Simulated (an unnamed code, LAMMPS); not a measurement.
## Neighbourhoods of single atoms in glassy CaAl2Si6O16 (100 atoms)

Density of this cell: 2.61 g/cm³. The cell holds 100 atoms: 8 Al, 4 Ca, 64 O and 24 Si. Cell: a = 10.970 Å, b = 10.970 Å, c = 10.970 Å, α = 90.0°, β = 90.0°, γ = 90.0°. 100 atoms (8 Al, 4 Ca, 64 O, 24 Si) placed at random at 2.61 g/cm³, melted at 4500 K for 20 ps at fixed volume with the Morse and Coulomb pair potential with partial charges (Pedone, Malavasi, Menziani, Cormack and Segre, J. Phys. Chem. B 110, 11780 (2006)). Quenched from 4500 K to 300 K at 10 K/ps and fixed volume, held 5 ps.

Method: Kohn-Sham DFT, PBE, PAW (set soft_2), plane waves (unnamed code; cutoff 420 eV, Γ point, fixed occupations), at the geometry as built.

The whole cell was solved; only parts of it are printed.

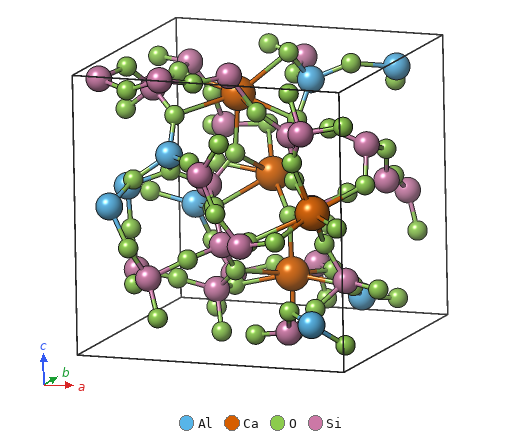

The whole cell (aluminium blue, calcium orange, oxygen green, silicon pink). Some periodic images of atoms are drawn too.

A closer look about Al3, which has 3 bonded neighbours where the commonest count for Al is 4: 46 atoms, nearest first, numbered in the order of the input, with positions taken from that point.

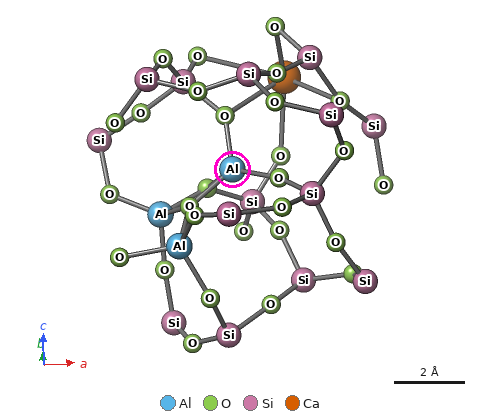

The atoms of the table, within 5.3 Å (arrows a, b, c point along x, y, z); some may hide others; the central atom is ringed.

```
 atom      x      y      z  distance (Å)  bonds  Löwdin charge (e)     Fx     Fy  Fz (eV/Å)
  Al3   0.00   0.00   0.00          0.00      3               1.43   2.45  -0.06      -0.28
  O28  -1.29  -0.52  -0.93          1.67      3              -0.89  -1.42  -2.47      -0.53
  O74  -0.14   1.00   1.35          1.69      3              -0.86   0.83   0.88       1.53
  O22   1.31  -1.25   0.03          1.81      2              -0.82  -2.05   3.31       0.17
  O58  -0.69   1.84  -1.03          2.22      2              -0.83  -0.57  -0.25       1.08
  Al2  -2.09   0.91  -1.52          2.74      4               1.36   3.02   0.90      -1.49
  O34   1.36   1.15  -2.18          2.82      2              -0.79   2.03  -2.43      -1.25
 Si78   0.64   2.50  -1.65          3.06      4               1.70   0.17  -2.08       2.58
 Si93  -1.31   1.76   2.20          3.11      4               1.76  -1.08  -3.01      -0.22
  Al6  -1.66  -2.14  -1.68          3.19      4               1.42  -0.01   1.22      -1.01
 Si82   2.22  -2.49  -0.14          3.34      4               1.76   0.45  -1.94       2.15
  O26   1.33  -0.77   3.05          3.41      2              -0.78   0.52   0.45      -0.93
  O59   1.51   3.08  -0.47          3.46      3              -1.01   1.24   1.66       1.36
  O19  -2.54   2.01   1.24          3.47      2              -0.79   0.34   0.12       0.63
  O36  -1.23  -3.23  -0.48          3.50      2              -0.84  -1.04   0.14       0.96
  O18  -1.00  -1.78   2.85          3.50      2              -0.79  -0.66  -0.62      -1.19
  O57   3.20   1.09   1.65          3.76      3              -0.78  -1.59  -0.55       0.77
  O17  -1.91   0.59   3.23          3.80      2              -0.79   0.38   1.00       0.61
  O30  -2.00   0.97  -3.20          3.90      2              -0.86  -0.08  -0.27      -0.36
 Si91   2.34   0.46   3.15          3.95      4               1.75   1.74  -0.54      -0.63
  O25  -3.39  -1.01   1.78          3.96      2              -0.80   0.98   0.54      -1.34
  O13  -3.52   1.53  -1.04          3.98      3              -0.91  -2.94   0.02       0.71
 Ca10   1.67   3.11   1.88          4.00      8               1.81  -0.08   0.25      -0.46
 Si81   0.47  -2.08   3.39          4.00      4               1.79  -1.87   2.07       2.63
Si100   1.99   0.31  -3.47          4.01      4               1.76  -0.10   1.87       1.09
 Si89  -2.44  -1.02   3.05          4.04      4               1.74   0.47   0.28       1.69
  O31   1.29  -3.85  -0.16          4.06      3              -0.85  -0.05  -1.22      -0.37
  O71   1.00  -0.80  -3.87          4.08      2              -0.81  -1.13  -1.87      -0.88
  O54  -0.81  -2.41  -3.21          4.09      2              -0.82  -0.49  -1.25       0.60
  O44   2.87  -2.57  -1.61          4.17      2              -0.80   0.53  -0.61      -0.21
  O56  -0.83   3.26   2.55          4.22      3              -0.82   1.20   2.70       0.71
  O35   1.40   1.64   3.80          4.37      3              -0.82  -0.08   0.68      -0.55
  O47  -3.39  -1.86  -2.03          4.37      3              -0.88   0.81   0.54       1.06
 Si92  -0.27  -4.42  -0.16          4.43      4               1.75   1.26  -0.95      -0.92
  O48   3.17  -2.85   1.21          4.43      2              -0.77   0.10   1.10      -1.02
 Si83  -3.76   2.38   0.37          4.47      4               1.78   0.30   1.73      -2.75
  O23   0.39   3.48  -2.80          4.48      3              -0.87  -0.64   2.78      -3.45
  O45   1.18  -3.34   2.87          4.56      2              -0.79   1.47  -2.46      -1.57
  O33   3.40  -0.50  -3.12          4.64      3              -0.80   0.64  -0.22      -0.02
 Si84   4.20   1.95   0.63          4.67      4               1.74   2.89  -0.44      -0.47
 Si94  -0.28  -1.70  -4.51          4.83      4               1.78   1.20   2.19       0.25
  O53   4.43   1.79  -1.10          4.90      3              -0.81  -0.52  -0.82       0.53
 Si80   3.70  -2.15  -2.92          5.18      4               1.77  -1.69   1.68      -0.42
 Si87  -1.78   0.95  -4.79          5.20      4               1.79   1.55  -0.56       2.20
  O29  -1.30  -0.58  -5.02          5.22      2              -0.79  -1.72   1.17      -1.11
 Si85   2.79  -3.74   2.53          5.31      4               1.78  -1.90   3.99       0.58
```

The column of bonds counts only the pairs O-Si within 2.12 Å, O-Al within 2.19 Å, O-Ca within 3.22 Å; other neighbours, such as metal atoms beside each other in a compound, aren't counted, and periodic images can show an atom twice.

Local excerpt of 22 atoms (numbers count through the whole input) about Si96, which bears the longest force; x, y, z are measured from there.

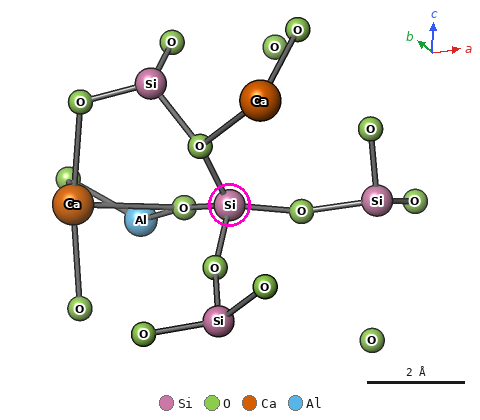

The atoms of the table, within 4.2 Å (arrows a, b, c point along x, y, z); some may hide others; the central atom is ringed.

```
atom      x      y      z  distance (Å)  bonds  Löwdin charge (e)     Fx     Fy  Fz (eV/Å)
Si96   0.00   0.00   0.00          0.00      4               1.76  -3.49  -0.15      -2.84
 O15   1.48  -0.39  -0.16          1.54      2              -0.77   1.95  -0.01      -1.36
 O27  -0.81  -0.13   1.42          1.64      4              -0.83  -0.16  -0.90       1.40
 O43  -0.30   1.54  -0.53          1.66      3              -0.85   0.18  -1.11       0.79
 O39  -0.82  -1.15  -0.91          1.69      2              -0.80   0.61   1.05       0.18
Si87   2.84  -1.17   0.19          3.07      4               1.79   1.55  -0.56       2.20
Si95  -1.62   0.70   2.61          3.15      4               1.68   1.32   0.42       0.93
 Ca9  -2.84   1.61  -0.22          3.27      8               1.81  -0.12  -0.75      -0.66
Si88  -1.37  -2.58  -1.57          3.32      4               1.74   2.68  -0.89       0.49
 Al8  -0.55   3.07  -1.28          3.37      4               1.39  -0.12   0.67      -1.00
 O30   2.62  -1.15   1.79          3.37      2              -0.86  -0.08  -0.27      -0.36
 O14  -0.60   1.87   3.03          3.61      2              -0.81  -0.81   0.16      -0.33
Ca12  -0.47  -2.20   3.07          3.80      7               1.80  -0.23  -0.49       1.20
 O69  -2.85   1.46   2.08          3.82      3              -1.01  -2.42   1.23      -0.82
 O76  -0.89  -3.72  -0.48          3.86      2              -0.85  -1.02  -0.06      -0.09
 O68  -2.71   1.31  -2.43          3.87      3              -1.09  -1.40  -0.24       0.70
 O55   2.04   2.40   2.48          4.01      2              -0.83   0.03   0.33      -0.09
 O49  -2.90  -2.18  -1.83          4.06      2              -0.78  -1.36   0.41       0.47
 O13   1.09  -0.59   3.95          4.14      3              -0.91  -2.94   0.02       0.71
 O17   2.71  -1.53  -2.75          4.15      2              -0.79   0.38   1.00       0.61
 O72   4.16  -0.27  -0.26          4.17      2              -0.79  -2.55  -0.35       0.13
 O24  -1.97   3.69  -0.44          4.20      3              -0.90   0.84  -0.96       0.96
```

The column of bonds counts only the pairs O-Si within 2.12 Å, O-Al within 2.19 Å, O-Ca within 3.22 Å; other neighbours, such as metal atoms beside each other in a compound, aren't counted, and periodic images can show an atom twice.

The surroundings of Ca12, one of the 4 Ca atoms, nearest first, numbered as they follow in the input and with coordinates relative to it.

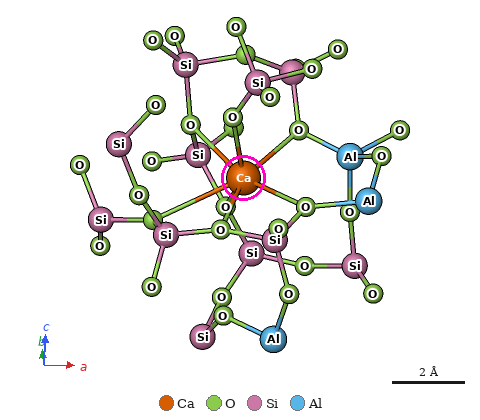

The atoms of the table, within 5.0 Å (arrows a, b, c point along x, y, z); some may hide others; the central atom is ringed.

```
 atom      x      y      z  distance (Å)  bonds  Löwdin charge (e)     Fx     Fy  Fz (eV/Å)
 Ca12   0.00   0.00   0.00          0.00      7               1.80  -0.23  -0.49       1.20
  O73  -0.44  -0.91   2.14          2.37      2              -0.96  -0.91   0.92      -2.52
  O13   1.56   1.61   0.88          2.41      3              -0.91  -2.94   0.02       0.71
  O47   1.69  -1.79  -0.12          2.47      3              -0.88   0.81   0.54       1.06
  O41  -0.67  -2.27  -0.71          2.47      3              -0.83   1.71   0.23       0.97
  O53  -1.46   1.87   0.82          2.51      3              -0.81  -0.52  -0.82       0.53
  O27  -0.34   2.07  -1.65          2.67      4              -0.83  -0.16  -0.90       1.40
  O33  -2.48  -0.42  -1.20          2.79      3              -0.80   0.64  -0.22      -0.02
 Si95  -1.15   2.89  -0.46          3.15      4               1.68   1.32   0.42       0.93
 Si80  -2.18  -2.08  -1.00          3.18      4               1.77  -1.69   1.68      -0.42
  Al2   3.00   0.98   0.39          3.18      4               1.36   3.02   0.90      -1.49
 Si99   0.81  -3.00  -0.68          3.19      4               1.74   0.09  -2.05      -0.47
  O30   3.08   1.04  -1.28          3.50      2              -0.86  -0.08  -0.27      -0.36
  O52  -0.03   2.01   2.92          3.55      2              -0.77  -2.56  -0.89       1.12
 Si83   1.32   2.45   2.28          3.60      4               1.78   0.30   1.73      -2.75
 Si84  -1.69   2.03   2.55          3.67      4               1.74   2.89  -0.44      -0.47
 Si79   0.16  -1.49   3.43          3.74      4               1.71   1.25  -1.98       3.08
 Si96   0.47   2.20  -3.07          3.80      4               1.76  -3.49  -0.15      -2.84
  O76  -0.42  -1.53  -3.55          3.89      2              -0.85  -1.02  -0.06      -0.09
  O44  -3.02  -2.49   0.31          3.93      2              -0.80   0.53  -0.61      -0.21
  O28   3.80  -0.44   0.98          3.95      3              -0.89  -1.42  -2.47      -0.53
  Al6   3.42  -2.06   0.24          4.00      4               1.42  -0.01   1.22      -1.01
  O14  -0.14   4.07  -0.04          4.07      2              -0.81  -0.81   0.16      -0.33
  O42   1.29  -3.27  -2.18          4.13      2              -0.84   0.06  -0.58       0.40
  O39  -0.35   1.04  -3.98          4.13      2              -0.80   0.61   1.05       0.18
  O25   1.70  -0.94   3.69          4.17      2              -0.80   0.98   0.54      -1.34
  O15   1.95   1.81  -3.24          4.19      2              -0.77   1.95  -0.01      -1.36
Si100  -3.90   0.39  -1.56          4.21      4               1.76  -0.10   1.87       1.09
  O69  -2.39   3.65  -0.99          4.48      3              -1.01  -2.42   1.23      -0.82
 Si87   3.30   1.03  -2.88          4.50      4               1.79   1.55  -0.56       2.20
  O40   0.82  -4.43   0.20          4.51      2              -0.78  -0.06  -0.56       0.42
  O64  -2.55  -3.03  -2.21          4.53      2              -0.78  -0.95  -0.73      -1.24
  O19   2.54   2.08   3.16          4.56      2              -0.79   0.34   0.12       0.63
  O57  -2.68   1.17   3.56          4.61      3              -0.78  -1.59  -0.55       0.77
  O66   1.50   4.06   1.79          4.68      2              -0.79  -0.26   0.29       1.25
  O34  -4.52   1.23  -0.27          4.70      2              -0.79   2.03  -2.43      -1.25
  Al7   0.95  -2.71  -3.76          4.73      4               1.38  -0.63   1.71      -0.80
 Si82  -3.67  -2.41   1.77          4.73      4               1.76   0.45  -1.94       2.15
 Si88  -0.91  -0.39  -4.64          4.75      4               1.74   2.68  -0.89       0.49
  O65   0.44  -3.15   3.64          4.84      2              -0.84  -0.07  -0.37      -0.31
  O58   4.40   1.92   0.88          4.88      2              -0.83  -0.57  -0.25       1.08
  O29   3.79  -0.50  -3.11          4.93      2              -0.79  -1.72   1.17      -1.11
  O20  -1.96   3.56   2.82          4.95      3              -0.88  -1.39   1.52      -1.13
  O62  -3.81   1.54  -2.77          4.96      3              -0.80   0.73   0.57       0.12
  O48  -2.72  -2.78   3.13          4.98      2              -0.77   0.10   1.10      -1.02
  O32  -0.50  -1.00   4.88          5.00      2              -0.81  -0.42   0.52      -0.58
```

The column of bonds counts only the pairs O-Si within 2.12 Å, O-Al within 2.19 Å, O-Ca within 3.22 Å; other neighbours, such as metal atoms beside each other in a compound, aren't counted, and periodic images can show an atom twice.

The surroundings of O68, whose charge lies farthest from its element's mean, nearest first, numbered as they follow in the input and with coordinates relative to it.

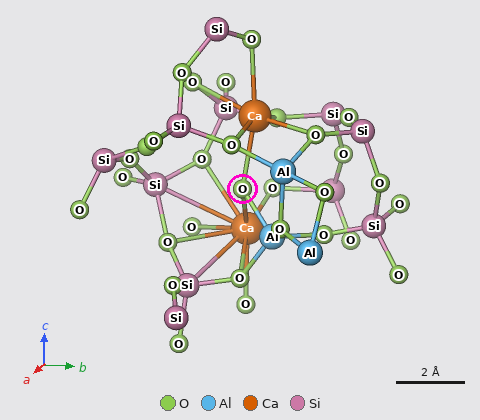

The atoms of the table, within 5.3 Å (arrows a, b, c point along x, y, z); some may hide others; the central atom is ringed.

```
atom      x      y      z  distance (Å)  bonds  Löwdin charge (e)     Fx     Fy  Fz (eV/Å)
 O68   0.00   0.00   0.00          0.00      3              -1.09  -1.40  -0.24       0.70
 Al5   0.49   1.05  -1.25          1.71      4               1.28  -0.56  -0.82       1.15
 Ca9  -0.13   0.30   2.21          2.23      8               1.81  -0.12  -0.75      -0.66
Ca10  -1.98  -0.32  -1.67          2.61      8               1.81  -0.08   0.25      -0.46
 O61   1.92   1.65  -0.66          2.61      3              -0.88   3.47   1.43       0.15
 O20   0.28   0.05  -2.65          2.66      3              -0.88  -1.39   1.52      -1.13
 O21  -0.68   2.34  -1.36          2.79      3              -0.87  -0.15  -4.15      -1.46
 O35  -2.25  -1.80   0.25          2.89      3              -0.82  -0.08   0.68      -0.55
 Al8   2.16   1.75   1.16          3.01      4               1.39  -0.12   0.67      -1.00
 O51  -2.52   0.38   1.62          3.02      3              -0.83   0.72   0.34       0.16
 O57  -0.44  -2.34  -1.90          3.05      3              -0.78  -1.59  -0.55       0.77
 O43   2.41   0.23   1.90          3.08      3              -0.85   0.18  -1.11       0.79
 O24   0.73   2.37   2.00          3.19      3              -0.90   0.84  -0.96       0.96
Si91  -1.31  -2.97  -0.40          3.27      4               1.75   1.74  -0.54      -0.63
Si84   0.55  -1.48  -2.92          3.32      4               1.74   2.89  -0.44      -0.47
Si86  -2.66  -1.20   1.76          3.41      4               1.74   0.59  -1.71      -0.54
 O39   1.89  -2.47   1.52          3.46      2              -0.80   0.61   1.05       0.18
 O49  -0.19  -3.49   0.60          3.55      2              -0.78  -1.36   0.41       0.47
 O52   2.21  -1.50  -2.54          3.69      2              -0.77  -2.56  -0.89       1.12
 O62  -1.57  -1.97   2.73          3.72      3              -0.80   0.73   0.57       0.12
 O50  -1.78   2.75   1.98          3.83      3              -0.81  -1.12  -0.49       0.04
Si96   2.71  -1.31   2.43          3.87      4               1.76  -3.49  -0.15      -2.84
Si85  -0.85   3.80  -1.02          4.03      4               1.78  -1.90   3.99       0.58
Si98  -0.37   3.52   1.94          4.04      4               1.77  -0.20   0.73      -0.87
Si90  -3.18   1.92   1.70          4.09      4               1.78   2.10  -0.69      -0.48
 O38  -0.23   4.13   0.45          4.16      2              -0.78   0.72   1.23       0.23
Si88   1.33  -3.89   0.86          4.21      4               1.74   2.68  -0.89       0.49
 O16  -3.96   2.07   0.32          4.48      2              -0.77   0.94   0.44       0.55
 Al4   3.30   2.90  -0.96          4.50      4               1.39  -1.69   1.21       0.21
 O69  -0.15   0.15   4.52          4.52      3              -1.01  -2.42   1.23      -0.82
 O27   1.90  -1.44   3.85          4.53      4              -0.83  -0.16  -0.90       1.40
 O60   3.04   3.25   0.85          4.53      3              -0.88   0.72  -0.44      -0.18
 O59  -2.14  -0.35  -4.02          4.57      3              -1.01   1.24   1.66       1.36
 O56  -4.47  -0.17  -1.00          4.59      3              -0.82   1.20   2.70       0.71
 O26  -2.31  -4.20  -0.50          4.82      2              -0.78   0.52   0.45      -0.93
 O32   1.74  -4.50  -0.59          4.86      2              -0.81  -0.42   0.52      -0.58
Si83   3.56  -1.05  -3.18          4.89      4               1.78   0.30   1.73      -2.75
 O72  -4.10  -1.58   2.18          4.91      2              -0.79  -2.55  -0.35       0.13
 O45  -2.46   4.20  -0.68          4.91      2              -0.79   1.47  -2.46      -1.57
 O53   0.78  -1.64  -4.64          4.99      3              -0.81  -0.52  -0.82       0.53
 O74  -3.79  -2.43  -2.20          5.01      3              -0.86   0.83   0.88       1.53
Si97  -4.69   1.59  -1.00          5.05      4               1.77  -0.61  -1.04      -1.24
 O15   4.19  -1.70   2.27          5.06      2              -0.77   1.95  -0.01      -1.36
Si95   1.09  -0.62   5.05          5.20      4               1.68   1.32   0.42       0.93
 O67  -4.07   2.32  -2.30          5.22      2              -0.79   0.48  -0.95       0.19
 O48  -0.47   4.69  -2.34          5.26      2              -0.77   0.10   1.10      -1.02
```

The column of bonds counts only the pairs O-Si within 2.12 Å, O-Al within 2.19 Å, O-Ca within 3.22 Å; other neighbours, such as metal atoms beside each other in a compound, aren't counted, and periodic images can show an atom twice.

Neighbours are counted within 2.12 Å (O-Si), 2.19 Å (O-Al), 3.22 Å (O-Ca).

Length of the force by element and coordination:

```
element  coordination  atoms  mean length of the force (eV/Å)  spread  least  most
     Al           all      8                             2.11   0.676   1.21  3.49
     Al             3      1                             2.47       0   2.47  2.47
     Al             4      7                             2.06   0.707   1.21  3.49
     Ca           all      4                             1.08   0.359  0.530  1.47
     Ca             5      1                             1.47       0   1.47  1.47
     Ca             7      1                             1.32       0   1.32  1.32
     Ca             8      2                            0.768   0.237  0.530  1.01
      O           all     64                             1.76   0.973  0.343  4.48
      O             2     38                             1.62   0.864  0.343  3.89
      O             3     25                             1.99    1.10  0.679  4.48
      O             4      1                             1.67       0   1.67  1.67
     Si           all     24                             2.70   0.888   1.15  4.50
```

Löwdin charges by element and coordination (they lack the spilled electrons, 0.069 e an atom on average):

```
element  coordination  atoms  mean charge (e)  spread   least    most
     Al           all      8             1.38  0.0448    1.28    1.43
     Al             3      1             1.43       0    1.43    1.43
     Al             4      7             1.37  0.0419    1.28    1.42
     Ca           all      4             1.81  0.0077    1.80    1.82
     Ca             5      1             1.82       0    1.82    1.82
     Ca             7      1             1.80       0    1.80    1.80
     Ca             8      2             1.81  0.0037    1.81    1.81
      O           all     64           -0.834  0.0607   -1.09  -0.766
      O             2     38           -0.809  0.0351  -0.957  -0.766
      O             3     25           -0.873  0.0711   -1.09  -0.775
      O             4      1           -0.825       0  -0.825  -0.825
     Si           all     24             1.75  0.0275    1.68    1.79
```

The quench rate of 10 K/ps is many orders above laboratory rates, so the cell is likely richer in defects and strain than a real sample. The force components of 1.3 eV/Å r.m.s. hold both thermal displacement and the mismatch between the potential that made the cell and DFT. The network of bonds at the start is that of the classical potential that made the cell, and needn't be the one that DFT or experiment would give. Only the Γ point is sampled, in a cell whose shortest periodic width is 11 Å. The Löwdin charges lack the electrons that the projection spills, 0.069 e an atom on average.

Measured cost: 11 s on 8 threads of Arm Neoverse V2, shared host (unnamed code, SCF and DOS, PBE, CaAl2Si6O16, 100 atoms, k-mesh 1×1×1, cutoff 420 eV).

[Logs are printed without paths, hosts, clocks, repeated set-up lines and the standing remarks that a program may print on its own settings, such as how far it seeks lower states.]

[Hosts, paths, dates, database ids (printed as entryN), source tags and the programs' standing remarks are cut or masked in the printed files.]
